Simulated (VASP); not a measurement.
# Single-point calculation, with input and output: AlN

AlN (defect cell, 16 atoms in the cell), computed with Kohn-Sham DFT of a periodic cell, LDA, VASP PAW LDA potentials, recommended, no spin polarisation (VASP 6.6.1).

The structure derives from an entry of the Crystallography Open Database. It belongs to a series of runs on one base structure; here: grid = ENCUT=350 dk=0.6 cell=2x2x1 ISMEAR=0 SIGMA=0.05 LREAL=Auto EDIFF=1e-06.

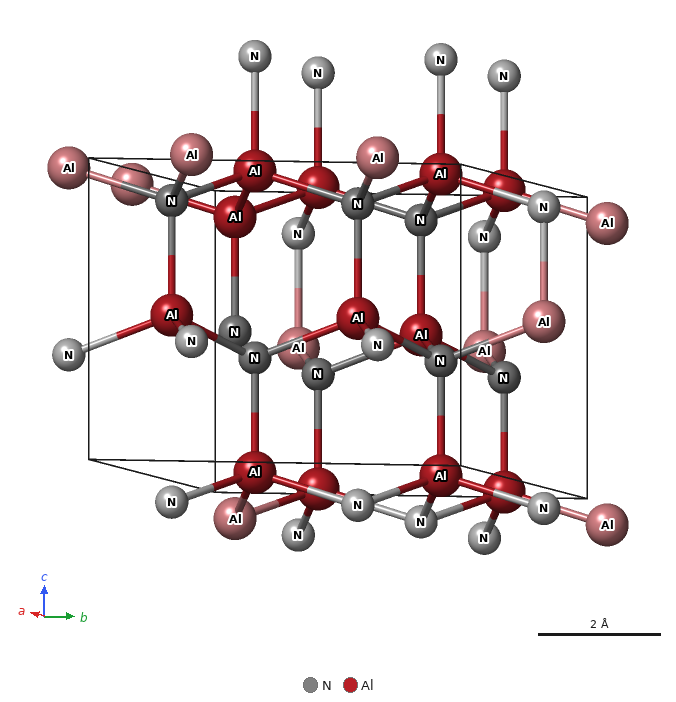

The input geometry (ball-and-stick view of the cell of the calculation, seen at an oblique angle; neighbours outside the cell are drawn fainter). An atom can appear more than once, as a periodic image.

INCAR:
```
SYSTEM = AlN
PREC = Accurate
ENCUT = 350
EDIFF = 1E-6
ISMEAR = 0
SIGMA = 0.05
LREAL = Auto
LASPH = .TRUE.
NELM = 120
ALGO = Fast
ISIF = 2
LWAVE = .FALSE.
LCHARG = .FALSE.
NBANDS = 40
```

KPOINTS:
```
Automatic mesh
0
G
  2 2 3
  0 0 0
```

POSCAR:
```
AlN
1.0
    6.2260000000      0.0000000000      0.0000000000
   -3.1130000000      5.3918741640      0.0000000000
    0.0000000000      0.0000000000      4.9810000000
N Al
8 8
Direct
    0.3333333334      0.1666666666      0.5000000000
    0.3333333334      0.6666666666      0.8800000000
    0.8333333333      0.1666666666      0.8800000000
    0.8333333333      0.6666666666      0.8800000000
    0.1666666666      0.3333333334      0.3800000000
    0.1666666666      0.8333333333      0.3800000000
    0.6666666666      0.3333333334      0.3800000000
    0.6666666666      0.8333333333      0.3800000000
    0.3333333334      0.6666666666      0.5000000000
    0.8333333333      0.1666666666      0.5000000000
    0.8333333333      0.6666666666      0.5000000000
    0.1666666666      0.3333333334      0.0000000000
    0.1666666666      0.8333333333      0.0000000000
    0.6666666666      0.3333333334      0.0000000000
    0.6666666666      0.8333333333      0.0000000000
    0.3333333334      0.1666666666      0.8800000000
```

Machine: 1 thread of Intel Xeon (Sapphire Rapids), 176 GiB of memory available, shared host.

Command:
```bash
cat potpaw_LDA.64/N/POTCAR potpaw_LDA.64/Al/POTCAR > POTCAR
mpirun -np 1 vasp_std > vasp.out
```

OSZICAR:
```
N       E                     dE             d eps       ncg     rms          rms(c)
DAV:   1     0.208777373515E+03    0.20878E+03   -0.23987E+04   320   0.105E+03
DAV:   2    -0.102735659941E+03   -0.31151E+03   -0.30121E+03   416   0.231E+02
DAV:   3    -0.122604289511E+03   -0.19869E+02   -0.19484E+02   384   0.637E+01
DAV:   4    -0.122965734668E+03   -0.36145E+00   -0.35936E+00   392   0.875E+00
DAV:   5    -0.122974196963E+03   -0.84623E-02   -0.84602E-02   400   0.122E+00    0.220E+01
RMM:   6    -0.110849017851E+03    0.12125E+02   -0.60563E+01   343   0.287E+01    0.120E+01
RMM:   7    -0.109163351270E+03    0.16857E+01   -0.89749E+00   342   0.111E+01    0.690E+00
RMM:   8    -0.108818034443E+03    0.34532E+00   -0.17549E+00   357   0.498E+00    0.407E+00
RMM:   9    -0.108712728228E+03    0.10531E+00   -0.57263E-01   371   0.281E+00    0.127E+00
RMM:  10    -0.108702477267E+03    0.10251E-01   -0.86506E-02   379   0.132E+00    0.432E-01
RMM:  11    -0.108700471118E+03    0.20061E-02   -0.39663E-02   372   0.734E-01    0.259E-01
RMM:  12    -0.108700303219E+03    0.16790E-03   -0.61165E-03   376   0.321E-01    0.159E-01
RMM:  13    -0.108700432818E+03   -0.12960E-03   -0.13781E-03   385   0.148E-01    0.446E-02
RMM:  14    -0.108700418180E+03    0.14638E-04   -0.64573E-04   382   0.887E-02    0.272E-02
RMM:  15    -0.108700411083E+03    0.70973E-05   -0.72790E-05   381   0.335E-02    0.884E-03
RMM:  16    -0.108700411765E+03   -0.68292E-06   -0.22732E-05   373   0.178E-02    0.582E-03
RMM:  17    -0.108700412358E+03   -0.59229E-06   -0.86847E-06   337   0.110E-02
   1 F= -.10870041E+03 E0= -.10869908E+03  d E =-.266402E-02
```

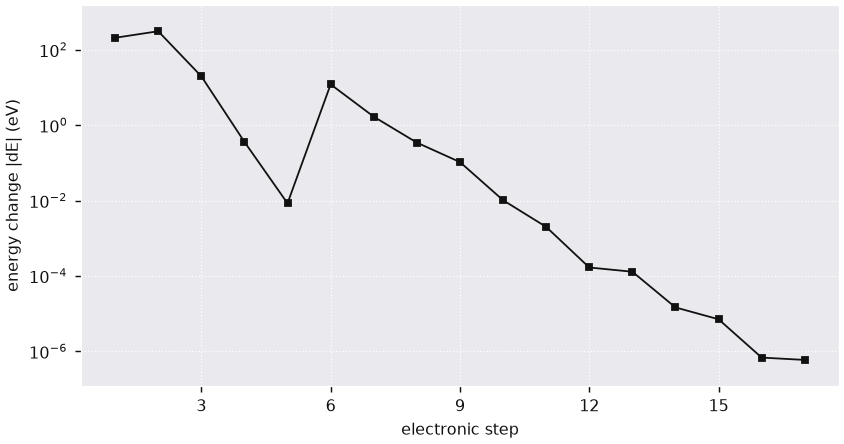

Convergence of the self-consistent field: energy change |dE| against the electronic step. It takes 17 electronic steps. The density is held fixed in the first few steps, and dE rises again when its update begins.

Parts of OUTCAR:
```
SYSTEM = AlN
   PREC = Accurate
   ENCUT = 350
   EDIFF = 1E-6
   ISMEAR = 0
   LREAL = Auto
   LASPH = .TRUE.
   NELM = 120
   ISIF = 2

 Found      4 irreducible k-points:

 Following reciprocal coordinates:
            Coordinates               Weight
  0.000000  0.000000  0.000000      1.000000
  0.500000 -0.000000  0.000000      3.000000
  0.000000  0.000000  0.333333      2.000000
  0.500000 -0.000000  0.333333      6.000000
   k-points           NKPTS =      4   k-points in BZ     NKDIM =      4   number of bands    NBANDS=     40
   number of dos      NEDOS =    301   number of ions     NIONS =     16
   total plane-waves  NPLWV =  48000
   dimension x,y,z NGX =    40 NGY =   40 NGZ =   30
   dimension x,y,z NGXF=    80 NGYF=   80 NGZF=   60
   ions per type =               8   8
   NGX,Y,Z   is equivalent  to a cutoff of  10.68, 10.68, 10.01 a.u.
   NGXF,Y,Z  is equivalent  to a cutoff of  21.36, 21.36, 20.03 a.u.
 SYSTEM =  AlN
   PREC   = accura    normal or accurate (medium, high low for compatibility)
   ISTART =      0    job   : 0-new  1-cont  2-samecut
   ICHARG =      2    charge: 1-file 2-atom 10-const
   ISPIN  =      1    spin polarized calculation?
   LNONCOLLINEAR =      F non collinear calculations
   LSORBIT =      F    spin-orbit coupling
   LASPH  =      T    aspherical Exc in radial PAW
   ENCUT  =  350.0 eV  25.72 Ry    5.07 a.u.   9.50  9.50  7.60*2*pi/ulx,y,z
   NELM   =    120;   NELMIN=  2; NELMDL= -5     # of ELM steps
   EDIFF  = 0.1E-05   stopping-criterion for ELM
   LREAL  =      T    real-space projection
   EDIFFG = 0.1E-04   stopping-criterion for IOM
   NSW    =      0    number of steps for IOM
   IBRION =     -1    ionic relax: 0-MD 1-quasi-New 2-CG
   NFREE  =      0    steps in history (QN), initial steepest desc. (CG)
   ISIF   =      2    stress and relaxation
   ISYM   =      2    0-nonsym 1-usesym 2-fastsym
   POTIM  = 0.5000    time-step for ionic-motion
   TEBEG  =    0.0;   TEEND  =   0.0 temperature during run
   PSTRESS=    0.0 pullay stress
   NELECT =      64.0000    total number of electrons
   NUPDOWN=      -1.0000    fix difference up-down
   EMIN   =  10.00;   EMAX   =-10.00  energy-range for DOS
   EFERMI =   0.00;   METHOD = LEGACY
   ISMEAR =     0;   SIGMA  =   0.05  broadening in eV -4-tet -1-fermi 0-gaus
   EFERMI_NEDOS =   21; number of points for ismear=-14 and -15
   IALGO  =     68    algorithm
   IMIX   =      4    mixing-type and parameters
     AMIX     =   0.40;   BMIX     =  1.00
     AMIX_MAG =   1.60;   BMIX_MAG =  1.00
  volume/ion in A,a.u.               =      10.45        70.52
  Fermi-wavevector in a.u.,A,eV,Ry     =   1.188629  2.246183 19.222843  1.412839
  Thomas-Fermi vector in A             =   2.324754
   LORBIT       =      0    0 simple, 1 ext, 2 COOP (PROOUT), +10 PAW based schemes
   GGA     = CA    functional components
   LHFCALC =     F    Hartree Fock is set to
   AEXX    =    0.0000 exact exchange contribution
   IVDW    =     0    specifies the selected vdW correction
   LEPSILON=     F    determine dielectric tensor
   LRPA    =     F    only Hartree local field effects (RPA)
 non-spin polarized calculation
 RMM-DIIS sequential band-by-band and
 Gauss-broadening in eV      SIGMA  =   0.05
  energy-cutoff  :      350.00
  volume of cell :      167.21
 maximum number of plane-waves:      2499
 NGX is ok and might be reduce to    40
   NGX = 19   NGY = 19   NGZ = 15

 number of electron      63.9999995 magnetization

 Free energy of the ion-electron system (eV)
  ---------------------------------------------------
  ext. energy  EPLUGINS =         0.00000000
  ---------------------------------------------------
  free energy    TOTEN  =      -108.70041236 eV

  energy without entropy =     -108.69774834  energy(sigma->0) =     -108.69908035

 E-fermi :   7.8652     XC(G=0): -11.3022     alpha+bet :-15.8758

 val. band max:        7.7892620581   @ k =   0.5000  -0.0000   0.3333
 cond. band min:       7.9308562584   @ k =   0.5000  -0.0000   0.0000
 fundamental gap:      0.1415942002
 Fermi energy:         7.8652121707

 k-point     1 :       0.0000    0.0000    0.0000
  band No.  band energies     occupation
      1      -9.6303      2.00000
      2      -7.9533      2.00000
      3      -7.2643      2.00000
      4      -7.2643      2.00000
      5      -6.7034      2.00000
      6      -6.5446      2.00000
      7      -6.5446      2.00000
      8      -5.2619      2.00000
      9      -0.2292      2.00000
     10       0.4197      2.00000
     11       0.4197      2.00000
     12       0.7790      2.00000
     13       1.3559      2.00000
     14       1.7008      2.00000
     15       1.7008      2.00000
     16       2.0255      2.00000
     17       2.3257      2.00000
     18       2.3257      2.00000
     19       3.1501      2.00000
     20       3.1501      2.00000
     21       3.6813      2.00000
     22       3.8394      2.00000
     23       3.9974      2.00000
     24       3.9974      2.00000
     25       4.7165      2.00000
     26       4.7165      2.00000
     27       5.0755      2.00000
     28       5.4970      2.00000
     29       5.4970      2.00000
     30       5.9156      2.00000
     31       6.7260      2.00000
     32       8.4007      0.00000
     33       8.4007      0.00000
     34       9.4567      0.00000
     35       9.4567      0.00000
     36      10.7266      0.00000
     37      10.7266      0.00000
     38      10.8808      0.00000
     39      11.5839      0.00000
     40      12.0957      0.00000

 k-point     2 :       0.5000   -0.0000    0.0000
  band No.  band energies     occupation
      1      -9.1959      2.00000
      2      -8.4886      2.00000
      3      -7.6432      2.00000
      4      -7.3651      2.00000
      5      -6.6819      2.00000
      6      -6.4987      2.00000
      7      -6.4566      2.00000
      8      -4.7991      2.00000
      9      -0.1875      2.00000
     10       0.6148      2.00000
     11       0.9061      2.00000
     12       1.1851      2.00000
     13       1.2800      2.00000
     14       1.8982      2.00000
     15       1.9068      2.00000
     16       2.0344      2.00000
     17       2.2383      2.00000
     18       2.5953      2.00000
     19       2.7633      2.00000
     20       2.9361      2.00000
     21       3.3254      2.00000
     22       3.6708      2.00000
     23       3.9898      2.00000
     24       4.2341      2.00000
     25       4.2926      2.00000
     26       4.4117      2.00000
     27       4.4998      2.00000
     28       5.2514      2.00000
     29       5.4371      2.00000
     30       5.5639      2.00000
     31       6.1613      2.00000
     32       7.9309      0.06335
     33       8.0090      0.00005
     34       8.9007      0.00000
     35       9.5461      0.00000
     36      11.4448      0.00000
     37      12.0167      0.00000
     38      12.3152      0.00000
     39      12.5221      0.00000
     40      12.7605      0.00000

 k-point     3 :       0.0000    0.0000    0.3333
  band No.  band energies     occupation
      1      -9.3873      2.00000
      2      -8.0789      2.00000
      3      -7.0719      2.00000
      4      -7.0719      2.00000
      5      -6.9582      2.00000
      6      -6.6960      2.00000
      7      -6.6960      2.00000
      8      -5.3423      2.00000
      9      -0.4125      2.00000
     10       0.0890      2.00000
     11       0.0890      2.00000
     12       0.3731      2.00000
     13       0.7108      2.00000
     14       0.7108      2.00000
     15       1.6351      2.00000
     16       3.0244      2.00000
     17       3.0244      2.00000
     18       3.5772      2.00000
     19       3.7806      2.00000
     20       3.7806      2.00000
     21       3.9604      2.00000
     22       4.3395      2.00000
     23       4.6166      2.00000
     24       4.6166      2.00000
     25       4.6772      2.00000
     26       4.8046      2.00000
     27       4.8046      2.00000
     28       4.8410      2.00000
     29       5.3261      2.00000
     30       5.3261      2.00000
     31       6.5600      2.00000
     32       8.1407      0.00000
     33       8.1407      0.00000
     34       9.4607      0.00000
     35       9.4607      0.00000
     36      10.3326      0.00000
     37      10.6239      0.00000
     38      10.6239      0.00000
     39      11.5107      0.00000
     40      12.2033      0.00000

 k-point     4 :       0.5000   -0.0000    0.3333
  band No.  band energies     occupation
      1      -9.0753      2.00000
      2      -8.1213      2.00000
      3      -7.5003      2.00000
      4      -7.2259      2.00000
      5      -7.1393      2.00000
      6      -6.7836      2.00000
      7      -6.6730      2.00000
      8      -4.9198      2.00000
      9      -0.8978      2.00000
     10       0.9578      2.00000
     11       0.9764      2.00000
     12       1.0404      2.00000
     13       1.2102      2.00000
     14       1.3986      2.00000
     15       2.1921      2.00000
     16       2.2131      2.00000
     17       2.6806      2.00000
     18       2.8651      2.00000
     19       2.9255      2.00000
     20       3.1389      2.00000
     21       3.5403      2.00000
     22       3.9164      2.00000
     23       4.0490      2.00000
     24       4.2549      2.00000
     25       4.4963      2.00000
     26       4.5796      2.00000
     27       4.9756      2.00000
     28       5.0028      2.00000
     29       5.1201      2.00000
     30       5.4393      2.00000
     31       6.5116      2.00000
     32       7.6994      2.00000
     33       7.7893      1.96830
     34       8.9850      0.00000
     35       9.9650      0.00000
     36      10.7911      0.00000
     37      11.9975      0.00000
     38      12.1793      0.00000
     39      12.3029      0.00000
     40      12.6495      0.00000

------------------------ aborting loop because EDIFF is reached ----------------------------------------

  FORCE on cell =-STRESS in cart. coord.  units (eV):
  Direction    XX          YY          ZZ          XY          YZ          ZX
  --------------------------------------------------------------------------------------
  -------------------------------------------------------------------------------------
  Total       15.4734920     15.4734920     -1.6051376      0.0000000     -0.0000000      0.0000000
  in kB      148.2632480    148.2632480    -15.3800393      0.0000000     -0.0000000      0.0000000
  external PRESSURE =      93.7154855 kB  Pullay stress =       0.0000000 kB

 VOLUME and BASIS-vectors are now :
 -----------------------------------------------------------------------------
  energy-cutoff  :      350.00
  volume of cell :      167.21
      direct lattice vectors                 reciprocal lattice vectors
     6.226000000  0.000000000  0.000000000     0.160616768  0.092732134  0.000000000
    -3.113000000  5.391874164  0.000000000     0.000000000  0.185464269  0.000000000
     0.000000000  0.000000000  4.981000000     0.000000000  0.000000000  0.200762899

 POSITION                                       TOTAL-FORCE (eV/Angst)
 -----------------------------------------------------------------------------------
      1.55650      0.89865      2.49050        -0.000000      0.000000     -1.761131
      0.00000      3.59458      4.38328         0.151380      0.087399     -0.086682
      4.66950      0.89865      4.38328        -0.000000     -0.174798     -0.086682
      3.11300      3.59458      4.38328        -0.151380      0.087399     -0.086682
     -0.00000      1.79729      1.89278        -0.441476      0.254886      0.268874
     -1.55650      4.49323      1.89278        -0.000000     -0.509773      0.268874
      3.11300      1.79729      1.89278         0.441476      0.254886      0.268874
      1.55650      4.49323      1.89278        -0.000000      0.000000      0.142002
      0.00000      3.59458      2.49050         0.386974      0.223419      0.018320
      4.66950      0.89865      2.49050        -0.000000     -0.446839      0.018320
      3.11300      3.59458      2.49050        -0.386974      0.223419      0.018320
     -0.00000      1.79729      0.00000        -9.140260      5.277131      3.912125
     -1.55650      4.49323      0.00000         0.000000    -10.554263      3.912125
      3.11300      1.79729      0.00000         9.140260      5.277131      3.912125
      1.55650      4.49323      0.00000        -0.000000      0.000000      0.107055
      1.55650      0.89865      4.38328        -0.000000      0.000000    -10.825835
 -----------------------------------------------------------------------------------
    total drift:                                0.000001      0.000001     -0.015164

  FREE ENERGIE OF THE ION-ELECTRON SYSTEM (eV)
  ---------------------------------------------------
  free  energy   TOTEN  =      -108.7004123577 eV

  energy  without entropy=     -108.6977483398  energy(sigma->0) =     -108.69908035
```

CONTCAR:
```
AlN
   1.00000000000000
     6.2260000000000000    0.0000000000000000    0.0000000000000000
    -3.1130000000000000    5.3918741639999999    0.0000000000000000
     0.0000000000000000    0.0000000000000000    4.9809999999999999
  N               Al
     8     8
Direct
     0.3333333333999988    0.1666666666000012    0.5000000000000000
     0.3333333333999988    0.6666666666000012    0.8800000000000026
     0.8333333332999970    0.1666666666000012    0.8800000000000026
     0.8333333332999970    0.6666666666000012    0.8800000000000026
     0.1666666666000012    0.3333333333999988    0.3800000000000026
     0.1666666666000012    0.8333333332999970    0.3800000000000026
     0.6666666666000012    0.3333333333999988    0.3800000000000026
     0.6666666666000012    0.8333333332999970    0.3800000000000026
     0.3333333333999988    0.6666666666000012    0.5000000000000000
     0.8333333332999970    0.1666666666000012    0.5000000000000000
     0.8333333332999970    0.6666666666000012    0.5000000000000000
     0.1666666666000012    0.3333333333999988    0.0000000000000000
     0.1666666666000012    0.8333333332999970    0.0000000000000000
     0.6666666666000012    0.3333333333999988    0.0000000000000000
     0.6666666666000012    0.8333333332999970    0.0000000000000000
     0.3333333333999988    0.1666666666000012    0.8800000000000026

  0.00000000E+00  0.00000000E+00  0.00000000E+00
  0.00000000E+00  0.00000000E+00  0.00000000E+00
  0.00000000E+00  0.00000000E+00  0.00000000E+00
  0.00000000E+00  0.00000000E+00  0.00000000E+00
  0.00000000E+00  0.00000000E+00  0.00000000E+00
  0.00000000E+00  0.00000000E+00  0.00000000E+00
  0.00000000E+00  0.00000000E+00  0.00000000E+00
  0.00000000E+00  0.00000000E+00  0.00000000E+00
  0.00000000E+00  0.00000000E+00  0.00000000E+00
  0.00000000E+00  0.00000000E+00  0.00000000E+00
  0.00000000E+00  0.00000000E+00  0.00000000E+00
  0.00000000E+00  0.00000000E+00  0.00000000E+00
  0.00000000E+00  0.00000000E+00  0.00000000E+00
  0.00000000E+00  0.00000000E+00  0.00000000E+00
  0.00000000E+00  0.00000000E+00  0.00000000E+00
  0.00000000E+00  0.00000000E+00  0.00000000E+00
```

Results in brief:

- outcome: converged
- electrons treated: 64
- free energy: −108.7004 eV
- gap on the k-point mesh: none (metallic)
- pressure: 9.37 GPa
- largest force (length of the vector): 11.256 eV/Å
- wall time: 26 s
- peak memory: 0.17 GiB

Remarks:

Settings chosen away from the usual ones: grid = ENCUT=350 dk=0.6 cell=2x2x1 ISMEAR=0 SIGMA=0.05 LREAL=Auto EDIFF=1e-06. The settings depart from the standard set-up of this series, which can bear on the numbers.
